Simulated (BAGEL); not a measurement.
# SiH2Cl2 (dichlorosilane (DCS)) at HF/6-31G(d) (density fitting with qzvpp-jkfit, spherical functions)

What is the vertical singlet–triplet gap of SiH2Cl2 (dichlorosilane (DCS)) at HF/6-31G* (density fitting with qzvpp-jkfit, spherical functions)? 

The calculation is run with BAGEL 1.2.2.

3 further runs of the same task are left out: 2 that didn't finish, 1 set aside as unsound or not needed. Runs told in other sessions of the task aren't counted.

**Measured values to compare with.**

NIST CCCBDB quotes, for the gas: dipole moment 1.13 D.

The results are compared with them further down.

## (1) The system as given

SiH2Cl2: 5 atoms, total charge 0, spin state singlet. SMILES: `Cl[SiH2]Cl`. The shape is that of a PBE0-D4/def2-TZVP optimisation.

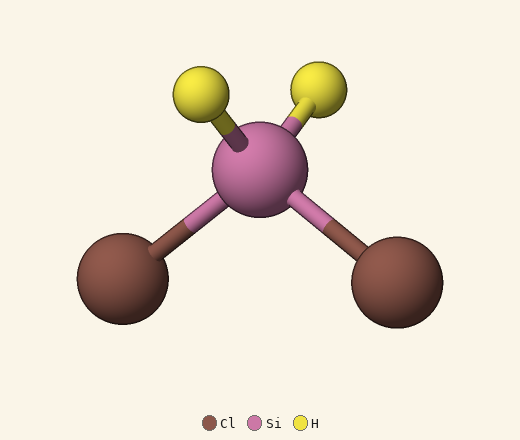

Viewed from a chosen angle; chlorine brown, silicon pink, hydrogen yellow.

## (2) The energy at HF/6-31G(d) (density fitting with qzvpp-jkfit, spherical functions)

input.json

```json
{ "bagel" : [

{
  "title" : "molecule",
  "basis" : "6-31gs.json",
  "df_basis" : "qzvpp-jkfit",
  "angstrom" : true,
  "geometry" : [
    { "atom" : "Cl", "xyz" : [      -1.036100,      -0.393400,       1.609300 ] },
    { "atom" : "Si", "xyz" : [       0.136800,      -0.071700,      -0.028900 ] },
    { "atom" : "Cl", "xyz" : [      -0.799200,       1.196800,      -1.324000 ] },
    { "atom" : "H", "xyz" : [       0.352000,      -1.362200,      -0.711200 ] },
    { "atom" : "H", "xyz" : [       1.396500,       0.556600,       0.413400 ] }
  ]
},

{ "title" : "hf" },

{ "title" : "print", "file" : "orbitals.molden", "orbitals" : true }

]}
```

The basis set 6-31G* is read from a file made from the Basis Set Exchange's data (not shown).

On the command line:

```
$ BAGEL_NUM_THREADS=1 BAGEL input.json > input.out
```

The log of the run:

```text
* using 1 threads per process

  ===============================================================
  ===============================================================

  *** Geometry ***

  { "atom" : "Cl", "xyz" : [     -1.957945,     -0.743418,      3.041136 ] },
  { "atom" : "Si", "xyz" : [      0.258515,     -0.135493,     -0.054613 ] },
  { "atom" : "Cl", "xyz" : [     -1.510269,      2.261624,     -2.501997 ] },
  { "atom" : "H", "xyz" : [      0.665184,     -2.574185,     -1.343973 ] },
  { "atom" : "H", "xyz" : [      2.639003,      1.051822,      0.781213 ] },

  Number of auxiliary basis functions:      420

  Since a DF basis is specified, we compute 2- and 3-index integrals:
    o Being stored without compression. Storage requirement is 0.011 GB

  Number of basis functions:       58
  Number of electrons      :       50

    * METHOD: MOLECULE                             0.16

  *** RHF ***

  === Nuclear Repulsion ===
   191.9634209879

      * DIIS with orbital gradients will be used.

  === RHF iteration (6-31gs.json) ===
      0      -1209.06957271          0.01130016           0.04
      1      -1209.12674132          0.00471910           0.04
      2      -1209.13598538          0.00093059           0.04
      3      -1209.13648226          0.00011595           0.04
      4      -1209.13649250          0.00003505           0.04
      5      -1209.13649352          0.00000832           0.04
      6      -1209.13649358          0.00000162           0.04
      7      -1209.13649358          0.00000026           0.04
      8      -1209.13649358          0.00000005           0.04
      9      -1209.13649358          0.00000002           0.04
     10      -1209.13649358          0.00000000           0.04
    * SCF iteration converged.

    * Permanent dipole moment:
           (   -0.659938,     0.296205,     0.107442) a.u.

    * METHOD: HF                                   0.59

    * METHOD: PRINT                                0.01

  ===============================================================
```

It took 0.88 s on 1 thread of Arm Neoverse V1, shared host.

## (3) The triplet

calc.json

```json
{ "bagel": [

{
  "title": "molecule",
  "basis": "6-31gs.json",
  "df_basis": "qzvpp-jkfit",
  "angstrom": "true",
  "geometry": [
    { "atom": "Cl", "xyz": [      -1.036100,      -0.393400,       1.609300 ] },
    { "atom": "Si", "xyz": [       0.136800,      -0.071700,      -0.028900 ] },
    { "atom": "Cl", "xyz": [      -0.799200,       1.196800,      -1.324000 ] },
    { "atom": "H", "xyz": [       0.352000,      -1.362200,      -0.711200 ] },
    { "atom": "H", "xyz": [       1.396500,       0.556600,       0.413400 ] }
  ]
},

{
  "title": "uhf",
  "nopen": 2
},

{
  "title": "print",
  "file": "orbitals.molden",
  "orbitals": "true"
}

]}
```

The basis set 6-31G* is read from a file made from the Basis Set Exchange's data (not shown).

On the command line:

```
$ BAGEL_NUM_THREADS=1 BAGEL calc.json > calc.out
```

The log of the run:

```text
* using 1 threads per process

  ===============================================================
  ===============================================================

  *** Geometry ***

  { "atom" : "Cl", "xyz" : [     -1.957945,     -0.743418,      3.041136 ] },
  { "atom" : "Si", "xyz" : [      0.258515,     -0.135493,     -0.054613 ] },
  { "atom" : "Cl", "xyz" : [     -1.510269,      2.261624,     -2.501997 ] },
  { "atom" : "H", "xyz" : [      0.665184,     -2.574185,     -1.343973 ] },
  { "atom" : "H", "xyz" : [      2.639003,      1.051822,      0.781213 ] },

  Number of auxiliary basis functions:      420

  Since a DF basis is specified, we compute 2- and 3-index integrals:
    o Being stored without compression. Storage requirement is 0.011 GB

  Number of basis functions:       58
  Number of electrons      :       50

    * METHOD: MOLECULE                             0.16

  *** Open-shell HF ***

  === Nuclear Repulsion ===
   191.9634209879

      * DIIS with orbital gradients will be used.

  === UHF iteration (6-31gs.json) ===
      0      -1208.71379437          0.02196702           0.09
      1      -1208.78245893          0.01170706           0.08
      2      -1208.79909170          0.00568355           0.08
      3      -1208.80435741          0.00091747           0.08
      4      -1208.80544433          0.00057931           0.08
      5      -1208.80604710          0.00043847           0.08
      6      -1208.80662277          0.00028103           0.09
      7      -1208.80684672          0.00020646           0.08
      8      -1208.80703628          0.00013735           0.08
      9      -1208.80710512          0.00010345           0.08
     10      -1208.80714721          0.00008933           0.09
     11      -1208.80715535          0.00009298           0.08
     12      -1208.80715908          0.00009332           0.08
     13      -1208.80716022          0.00009555           0.08
     14      -1208.80715436          0.00008000           0.08
     15      -1208.80715737          0.00004758           0.08
     16      -1208.80715367          0.00002305           0.08
     17      -1208.80715522          0.00001293           0.08
     18      -1208.80715516          0.00000587           0.08
     19      -1208.80715533          0.00000296           0.08
     20      -1208.80715533          0.00000190           0.08
     21      -1208.80715534          0.00000148           0.08
     22      -1208.80715534          0.00000101           0.08
     23      -1208.80715535          0.00000060           0.08
     24      -1208.80715535          0.00000047           0.08
     25      -1208.80715535          0.00000043           0.08
     26      -1208.80715535          0.00000038           0.08
     27      -1208.80715535          0.00000041           0.08
     28      -1208.80715535          0.00000030           0.08
     29      -1208.80715535          0.00000021           0.08
     30      -1208.80715535          0.00000016           0.08
     31      -1208.80715535          0.00000015           0.08
     32      -1208.80715535          0.00000014           0.08
     33      -1208.80715535          0.00000010           0.08
     34      -1208.80715535          0.00000009           0.09
     35      -1208.80715535          0.00000009           0.08
     36      -1208.80715535          0.00000008           0.08
     37      -1208.80715535          0.00000007           0.08
     38      -1208.80715535          0.00000008           0.08
     39      -1208.80715535          0.00000008           0.08
     40      -1208.80715535          0.00000008           0.08
     41      -1208.80715535          0.00000007           0.08
     42      -1208.80715535          0.00000005           0.08
     43      -1208.80715535          0.00000005           0.08
     44      -1208.80715535          0.00000003           0.08
     45      -1208.80715535          0.00000003           0.08
     46      -1208.80715535          0.00000002           0.08
     47      -1208.80715535          0.00000002           0.08
     48      -1208.80715535          0.00000001           0.08
     49      -1208.80715535          0.00000001           0.08
    * SCF iteration converged.

    * S^2 (UHF) is 2.0187

    * Permanent dipole moment:
           (   -0.461906,     0.207024,     0.075987) a.u.

    * METHOD: UHF                                  4.28

    * METHOD: PRINT                                0.01

  ===============================================================
```

Run time: 4.8 s. Hardware: 1 thread of Arm Neoverse V1, shared host.

## (4) Results

At HF/6-31G* (density fitting with qzvpp-jkfit, spherical functions):

| quantity | value |
| --- | --- |
| singlet: total energy | -1209.13649 Eh |
| singlet: dipole moment | 1.86 D |
| singlet: HOMO energy | -12.46 eV |
| singlet: LUMO energy | 3.27 eV |
| singlet: HOMO–LUMO gap | 15.74 eV |
| triplet: total energy | -1208.80716 Eh |
| triplet: dipole moment | 1.30 D |
| triplet: ⟨S²⟩ | 2.019 |
| vertical energy of the triplet above the singlet | 8.962 eV |

**Reading.** At this shape the triplet lies 8.96 eV (207 kcal/mol) above the singlet. At HF/6-31G*: Experiment gives 1.13 D for the dipole moment (NIST CCCBDB), so the computed value is 0.73 D (64 %) too high.
